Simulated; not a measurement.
**Single-point calculation, with input and output: Ge16SiH12 (part 1 of 2)**

- system: Ge16SiH12 (slab, 29 atoms in the cell)
- method: DFT PBE+D3(BJ), scalar-relativistic, plane waves, PAW, no spin polarisation

The structure derives from an entry of the Crystallography Open Database. It belongs to a series of runs on one base structure; here: the whole at its places in the relaxed adsorbed structure. Figures and captions count atoms from 1; the log counts them from 0 in places.

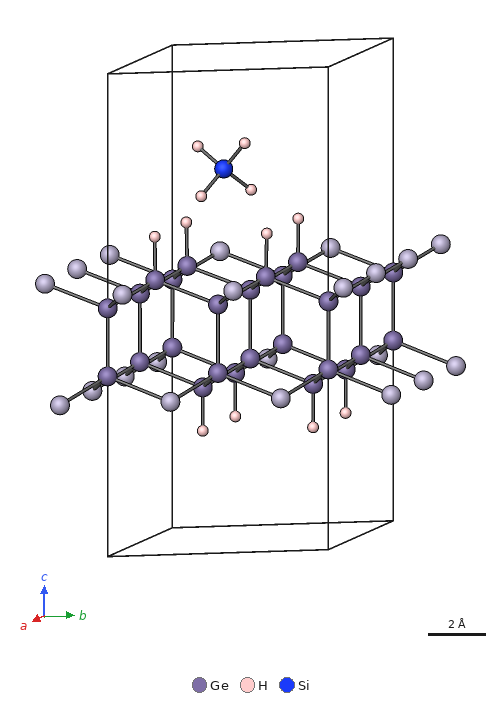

The structure (ball-and-stick view of the cell of the calculation, with the vacuum cut short, seen slightly off an axis; neighbours outside the cell are drawn fainter). An atom can appear more than once, as a periodic image.

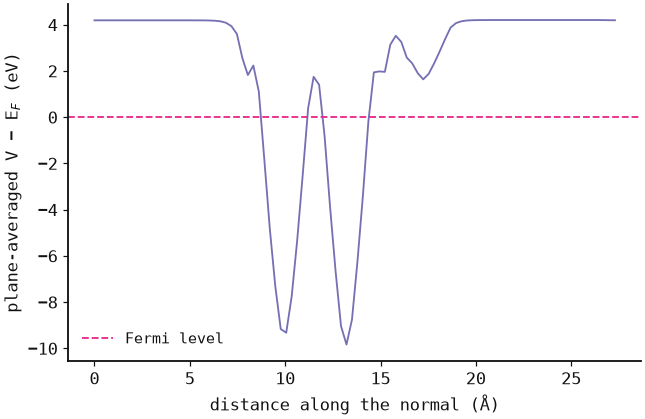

Plane average of the electrostatic potential energy of an electron across the cell, from the Fermi level. The vacuum level lies 4.20 eV above the Fermi level.

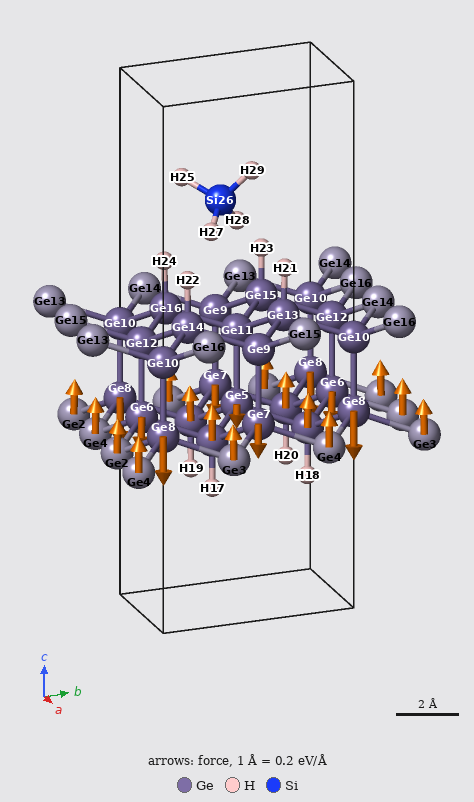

Forces on the atoms as orange arrows (ball-and-stick view of the cell of the calculation, with the vacuum cut short, seen slightly off an axis; neighbours outside the cell are drawn fainter; atoms are numbered from 1 in the order of the input); the smallest are left out. The largest act on Ge8 (0.33 eV/Å); Ge1, Ge4 (0.24 eV/Å); Ge2, Ge3, Ge6, Ge7 (0.23 eV/Å); Ge5 (0.16 eV/Å). The geometry is not a stationary point of this energy.

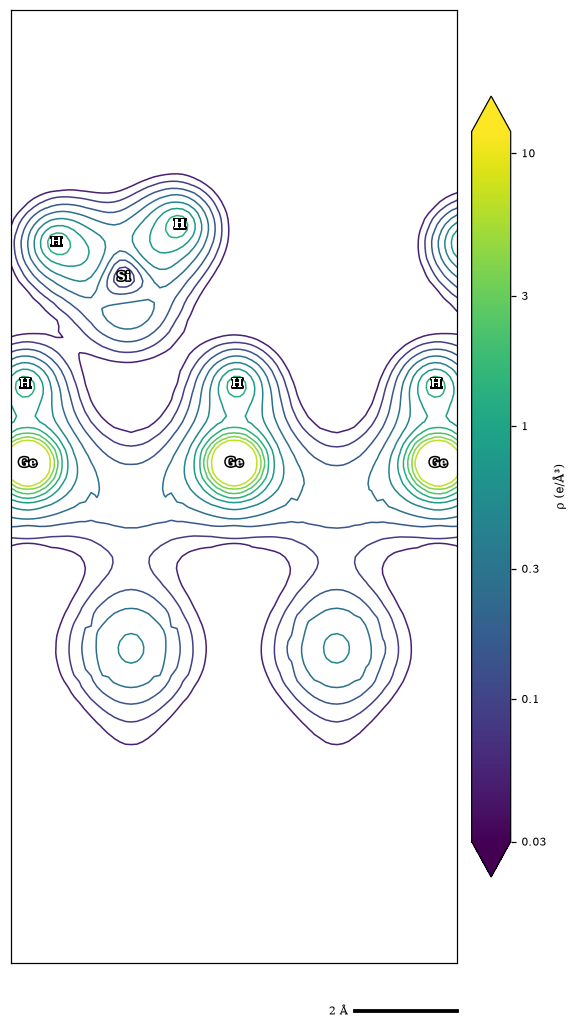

Valence electron density on the (11̄0) plane of the calculation cell, a cut from vacuum to vacuum. Si–H (1.49 Å): ρ at the midpoint is about 0.73 e/Å³. Ge–H (1.55 Å): the density is about 1 e/Å³ at the midpoint, with its minimum of 0.85 e/Å³ about 0.9 Å from Ge. The density dies away to nearly zero in the vacuum. Core electrons are frozen (PAW), so the fields are smoothed inside the atomic spheres.

The input and output of the run follow.

Input file:
```yaml
crystal:
  lattice:
    - [8.0601468099, 0.0, 0.0]
    - [-4.0300734049, 6.9802918956, 0.0]
    - [0.0, 0.0, 27.581976445]
  atoms:
    - { symbol: Ge, position: [0.6666666667, 0.3333333333, 0.3455154861] }
    - { symbol: Ge, position: [0.6666666667, 0.8333333333, 0.3455154861] }
    - { symbol: Ge, position: [0.1666666667, 0.3333333333, 0.3455154861] }
    - { symbol: Ge, position: [0.1666666667, 0.8333333333, 0.3455154861] }
    - { symbol: Ge, position: [0.5, 0.5, 0.3753405892] }
    - { symbol: Ge, position: [0.5, 0.0, 0.3753405892] }
    - { symbol: Ge, position: [0.0, 0.5, 0.3753405892] }
    - { symbol: Ge, position: [0.0, 0.0, 0.3753405892] }
    - { symbol: Ge, position: [0.0001180539, 0.500121493, 0.4641543077] }
    - { symbol: Ge, position: [-0.0009319794, 0.0002366058, 0.4636812113] }
    - { symbol: Ge, position: [0.4999674555, 0.4996744416, 0.4645069397] }
    - { symbol: Ge, position: [0.4997242464, -0.0004151688, 0.4641457201] }
    - { symbol: Ge, position: [0.8344520435, 0.6679749592, 0.4924486019] }
    - { symbol: Ge, position: [0.8331097602, 0.1667239716, 0.4926718951] }
    - { symbol: Ge, position: [0.3331266512, 0.6665681383, 0.4928458723] }
    - { symbol: Ge, position: [0.331472936, 0.1649653122, 0.4922867892] }
    - { symbol: H, position: [0.6664671607, 0.3333668415, 0.2891638476] }
    - { symbol: H, position: [0.6655590268, 0.832362408, 0.2891623656] }
    - { symbol: H, position: [0.1674568887, 0.3342962703, 0.2891630118] }
    - { symbol: H, position: [0.1666738924, 0.8332789991, 0.2891652374] }
    - { symbol: H, position: [0.8403493104, 0.6743287105, 0.5487627773] }
    - { symbol: H, position: [0.8345431501, 0.1653664061, 0.5490150775] }
    - { symbol: H, position: [0.3323307679, 0.6675784857, 0.5492038238] }
    - { symbol: H, position: [0.3245939837, 0.158330457, 0.5486260725] }
    - { symbol: H, position: [0.4015358125, 0.233001499, 0.649520654] }
    - { symbol: Si, position: [0.56639617, 0.3987650789, 0.6249484662] }
    - { symbol: H, position: [0.6693430409, 0.3271890088, 0.5939903183] }
    - { symbol: H, position: [0.4938599091, 0.5015403194, 0.5943186431] }
    - { symbol: H, position: [0.7011026112, 0.5334021964, 0.6622432783] }
basis:
  ecutwfc: 420
kpoints:
  mp_grid: { grid: [3, 3, 1] }
hamiltonian:
  xc: pbe
  dispersion: d3bj
scf:
  occupations: { method: gaussian, width: 0.1 }
output:
  forces: true
  eigenvalues: true
  write_density: true
  volumetric_format: npy
efield:
  axis: 3
  dipole_correction: true
  ramp_width: 0.04
```

Command:
```bash
dft run input.yaml --threads 4 --pin off --max-ram 10240MiB --backend cpu --events-out ev --progress --plain --runs-dir out
```

What the program printed:
```
Engine: dft, aarch64-unknown-linux-gnu
Pseudopotentials: kind: paw
Pseudopotential: Ge, paw, valence charge 14, recommended cutoff 420 eV (normal), Ge.paw
Pseudopotential: H, paw, valence charge 1, recommended cutoff 420 eV (normal), H.paw
Pseudopotential: Si, paw, valence charge 4, recommended cutoff 420 eV (normal), Si.paw
Functional definition: PBE
  parameter kappa = 0.804
  parameter beta = 0.06672455060314922
  exchange = pbe_x(kappa = kappa, mu = beta*pi^2/3)
  correlation = pbe_c(beta = beta)
Crystal: 29 atoms, lattice volume = 1551.822 Å³
Basis set: ecut = 420 eV, 30351 PW (Γ), exchange–correlation on 108×108×384 points (8 copies of the dense FFT grid, shifted against one another)
Bands: 149, of which v1, the nominal top of the filled ones, is band 120 counted from 1 (119 counted from 0)
Symmetry: 1 space group operations
Space group: P1 (ITA 1), of the structure as read, at distance tolerance 1.2e-4 Å
k-points: 5 of 9 (time reversal used)
Non-local potential: Ge, projectors of the file, l = 0: 2, l = 1: 2, l = 2: 3, l = 3: 1
Non-local potential: H, projectors of the file, l = 0: 2, l = 1: 1
Non-local potential: Si, projectors of the file, l = 0: 2, l = 1: 2, l = 2: 2
PAW form: soft (Blöchl's): semilocal exchange-correlation on the pseudo side does not see the compensation charge
PAW one-centre angular grid: Ge, 590 points (default); XC on 64 Gauss nodes
PAW one-centre angular grid: H, 110 points (default); XC on 64 Gauss nodes
PAW one-centre angular grid: Si, 110 points (default); XC on 64 Gauss nodes
Initial density: superposition of atomic densities (neutral atoms: chi_scale 0, normalization atom), corrected by the library's trained network
Initial wavefunctions: pseudopotential atomic-orbital guess
Functional: x = pbe(κ = 0.804, μ = 0.2195149727645171), c = pbe(β = 0.06672455060314922)
SCF iter   1: F=—  HF=-69547.642650 eV  |F-HF|=—  |Δ(HF+E_count)|=         —  Δρ=1.18e-3  dr2=6.44e-2  ethr=1.77e-3  p=-0.055 e·Å  D=-6.41e-3 V/Å  ΔV_dip=0.18 eV  dr2_dipole=4.12e-3  V_vac-E_F(+/−)=4.55/4.37 eV  ⟨swp⟩=6.8  Hψ=3004  notcnv=0  defer=8
efield: sawtooth ramp at fractional position 0.9557 (placed from the atoms, in the widest stretch of the axis that holds none; the zero of the levels goes with the place), width 0.0400; the density the first Hamiltonian is built on has a dipole p = -0.055 e·Å; the dipole correction subtracts the counter field D = -6.41e-3 V/Å, which shifts the + side's vacuum level by +0.18 eV against the − side's; the planar-averaged density in the ramp window peaks in size at 1.3e-5 e/Å³
preconditioner: auto → Resta (q_TF=auto, 1.999 Å⁻¹)  ε∞=1.5  [insulator: Δε(μ)=0.711 eV  Ē_g=21.625 eV  σ=0.100 eV  W_gap=1.00  n_scr=214 (ndim 8)  ℏωp=14.6 eV  f_vac=0.665  D(μ)=0.00/eV (n_scr^D=0)  ε∞_Penn≈1.5  vacuum switching on, ρ_ref=3.4e-2 e/Å³]
SCF iter   2: F=—  HF=-69547.631569 eV  |F-HF|=—  |Δ(HF+E_count)|=   1.11e-2  Δρ=6.86e-4  dr2=3.21e-2  ethr=2.69e-5  p=0.047 e·Å  D=5.48e-3 V/Å  ΔV_dip=-0.15 eV  dr2_dipole=7.59e-3  V_vac-E_F(+/−)=4.18/4.33 eV  ⟨swp⟩=2.6  Hψ=1508  notcnv=0  defer=54
SCF iter   3: F=—  HF=-69547.634582 eV  |F-HF|=—  |Δ(HF+E_count)|=   3.01e-3  Δρ=4.76e-4  dr2=4.11e-2  ethr=1.34e-5  p=-0.057 e·Å  D=-6.66e-3 V/Å  ΔV_dip=0.18 eV  dr2_dipole=1.25e-2  V_vac-E_F(+/−)=4.33/4.15 eV  ⟨swp⟩=2.0  Hψ=763  notcnv=0  defer=54
SCF iter   4: F=—  HF=-69547.629337 eV  |F-HF|=—  |Δ(HF+E_count)|=   5.24e-3  Δρ=1.97e-4  dr2=1.17e-3  ethr=1.34e-5  p=0.008 e·Å  D=9.85e-4 V/Å  ΔV_dip=-0.03 eV  dr2_dipole=1.96e-4  V_vac-E_F(+/−)=4.20/4.23 eV  ⟨swp⟩=2.0  Hψ=742  notcnv=0  defer=54
SCF iter   5: F=—  HF=-69547.629893 eV  |F-HF|=—  |Δ(HF+E_count)|=   5.56e-4  Δρ=1.00e-4  dr2=1.76e-4  ethr=4.87e-7  p=-0.001 e·Å  D=-1.21e-4 V/Å  ΔV_dip=0.00 eV  dr2_dipole=2.82e-7  V_vac-E_F(+/−)=4.20/4.19 eV  ⟨swp⟩=2.0  Hψ=1021  notcnv=0  defer=68
SCF iter   6: F=—  HF=-69547.630080 eV  |F-HF|=—  |Δ(HF+E_count)|=   1.87e-4  Δρ=3.59e-5  dr2=4.26e-5  ethr=7.32e-8  p=-0.003 e·Å  D=-3.89e-4 V/Å  ΔV_dip=0.01 eV  dr2_dipole=1.51e-7  V_vac-E_F(+/−)=4.20/4.19 eV  ⟨swp⟩=2.0  Hψ=835  notcnv=0  defer=68
SCF iter   7: F=—  HF=-69547.629862 eV  |F-HF|=—  |Δ(HF+E_count)|=   2.18e-4  Δρ=1.36e-5  dr2=2.21e-6  ethr=1.78e-8  p=-0.004 e·Å  D=-4.71e-4 V/Å  ΔV_dip=0.01 eV  dr2_dipole=1.34e-10  V_vac-E_F(+/−)=4.20/4.19 eV  ⟨swp⟩=2.0  Hψ=798  notcnv=0  defer=68
SCF iter   8: F=—  HF=-69547.629865 eV  |F-HF|=—  |Δ(HF+E_count)|=   2.63e-6  Δρ=2.79e-6  dr2=1.47e-7  ethr=9.19e-10  p=-0.004 e·Å  D=-4.92e-4 V/Å  ΔV_dip=0.01 eV  dr2_dipole=1.04e-15  V_vac-E_F(+/−)=4.20/4.19 eV  ⟨swp⟩=3.0  Hψ=1254  notcnv=0  defer=68
SCF iter   9: F=-69547.629865 eV  HF=-69547.629865 eV  |F-HF|=1.25e-8  |Δ(HF+E_count)|=   1.88e-7  Δρ=1.13e-6  dr2=4.03e-8  ethr=4.17e-11  p=-0.004 e·Å  D=-4.92e-4 V/Å  ΔV_dip=0.01 eV  dr2_dipole=9.73e-12  V_vac-E_F(+/−)=4.20/4.19 eV  ⟨swp⟩=16.4  Hψ=3447  notcnv=0
SCF 1 converged in 9 iterations: F = -69547.629865 eV  dr2 = 4.03e-8
  greatest PAW one-centre occupation: 0.998 electrons in one spin orbital (limit 2), on the Ge atom at site 12 (counted from 0), in its partial waves of l = 2
SCF converged after 9 iterations
Free energy (F): -69547.629865 eV
Harris-Foulkes:  -69547.629865 eV  (|F-HF|=1.25e-8)
Internal energy: -69547.629865 eV  (E = F + TS)
E sigma→0 (E₀):  -69547.629865 eV
Entropy (-TS):   -0.000000 eV (-0.000 meV/atom)
Fermi energy:    -0.926263 eV
Dipole field:    D = -0.000490 V/Å  (p = -0.004204 e·Å, saw-weighted, corrected)
Work function:   Φ+ = 4.1997 eV   Φ− = 4.1861 eV
Levels:          The Fermi level and band energies are counted from a zero that moves with the ramp; work functions are not
--- Per-component energies (eV) ---
  E_band       = -4608.574907
  E_kinetic    = 1977.984492
  E_local      = -279281.134109  (includes V_loc(G=0)·N_el)
  E_nonlocal   = 6748.986544
  E_hartree    = 136095.121262
  E_xc         = -1365.315187
  E_vxc        = -1210.394348  (∫ρ·V_xc dr)
  E_paw        = -32846.317544  (= ΣΔE_a)
  E_vpaw       = -5034.090971  (= ΣTr[D̂ρ^β])
  E_aug_tail   = -0.010384  (compensation charges beyond the density's cutoff)
  E_efield     = 0.000001  (sawtooth field / dipole correction)
  E_vefield    = -0.160566  (∫n·V_field dr)
  E_ewald      = 99126.874919
  E_disp       = -3.819859  (pairwise vdW)
  E_smearing   = -0.000000  (= −TS)
  E_closure    = 0.000000  (closes the sum)
  Σ components = -69547.629865   (vs F -69547.629865, Δ=0.00e0)
```

The PBE+D3(BJ) single point behind this (29 atoms in its input) needed 49 s on 4 threads of Arm Neoverse V1, with a peak memory of 4.3 GiB. The host was shared with other jobs. The program was a development build.
